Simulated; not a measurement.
# Which magnetic order has the lowest energy in EuCuAs?

EuCuAs in the hexagonal space group P6₃/mmc, a = 4.199 Å and c = 8.334 Å. Several collinear patterns were run to self-consistency, and a Heisenberg model was made from the exchange couplings of one of them. Level: PBEsol+U, with U = 6 eV on Eu f.

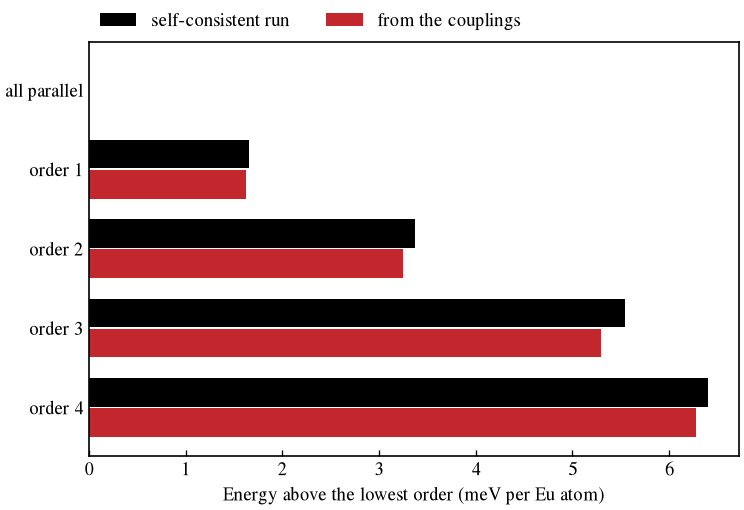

The table tells how many Eu neighbours at a given distance are antiparallel, for the strongest couplings that tell these orders apart (J in meV). Turning one neighbour from parallel to antiparallel adds 2J to the energy per atom. Other couplings, not listed, change the energies by up to 0.39 meV.

| order | of 2 at 4.17 Å (J = 0.35) | of 6 at 4.20 Å (J = 0.53) | of 12 at 8.38 Å (J = 0.06) | self-consistent (meV) | from couplings (meV) |
| --- | --- | --- | --- | --- | --- |
| all parallel | 0 | 0 | 0 | 0.00 | 0.00 |
| order 1 | 1 | 0 | 6 | 1.66 | 1.62 |
| order 2 | 2 | 0 | 12 | 3.37 | 3.25 |
| order 3 | 0 | 4 | 8 | 5.54 | 5.29 |
| order 4 | 2 | 4 | 4 | 6.40 | 6.27 |

Of the five collinear orders, the one with all moments parallel is lowest. Order 4 costs the most, 6.40 meV. Other patterns weren't tried. The couplings were taken from small rotations of the moments in the lowest state alone, yet they place the other orders to within 0.25 meV. The real crystal takes a spiral order below about 14.5 K (arXiv:2305.00295), which collinear runs can't give. The cell is a computed one from the Materials Project, not a measured one.

Wall times of the underlying runs (PBEsol+U, spin-polarised, EuCuAs, cutoff 420 eV), all on 4 threads of Arm Neoverse V1, shared host:

| run | atoms | k-mesh | runs | wall time |
| --- | --- | --- | --- | --- |
| SCF | 6 | 10×10×4 | 2 | 41 to 50 s each |
| SCF | 12 | 10×5×4 | 2 | 5.3 to 5.5 min each |
| SCF | 12 | 10×10×2 | 1 | 3.9 min |
| SCF, exchange couplings and bands, from a saved state | 6 | 10×10×4 | 1 | 25 min |

Each time is that of one step. Some steps read the files of earlier runs, which need not all be listed here.
